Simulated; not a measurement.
# Gd₂SeO₂: which moments are parallel?

Gd₂SeO₂ in the trigonal space group P3̄m1. Collinear spins, PBEsol+U. Red arrows stand for moments up, blue ones for moments down; the arrows' direction in space is only a way to draw them. Other atoms are drawn small. Thin lines mark a cell that repeats in the calculation.

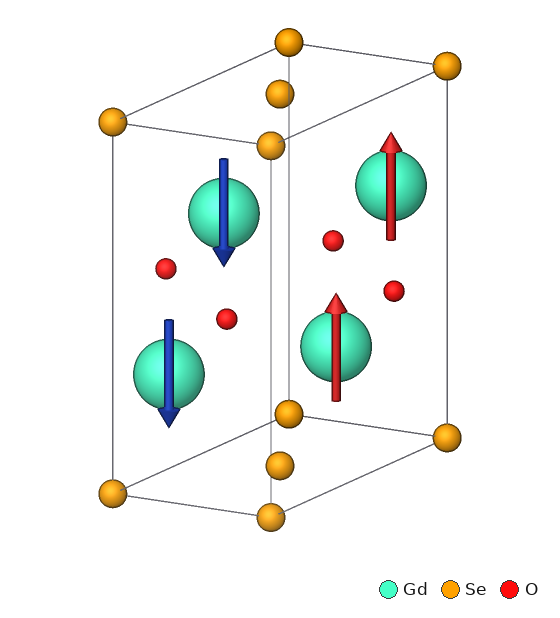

The Gd atoms carry 6.84 μB each, as the program attributes them to the atoms. Counted once each, as many moments point up as down, so the order is antiferromagnetic. Seen from any one Gd atom, of the 3 Gd at 3.65 Å, 1 is parallel and 2 antiparallel; of the 6 Gd at 3.87 Å, 2 are parallel and 4 antiparallel; of the 3 Gd at 4.56 Å, 2 are parallel and 1 antiparallel. Whether this order is the lowest in energy takes runs of other orders to tell.

The run (SCF, PBEsol+U, spin-polarised, Gd2SeO2, 10 atoms, k-mesh 8×8×8, cutoff 420 eV) took 1.8 min on 4 threads of Arm Neoverse V2, shared host.
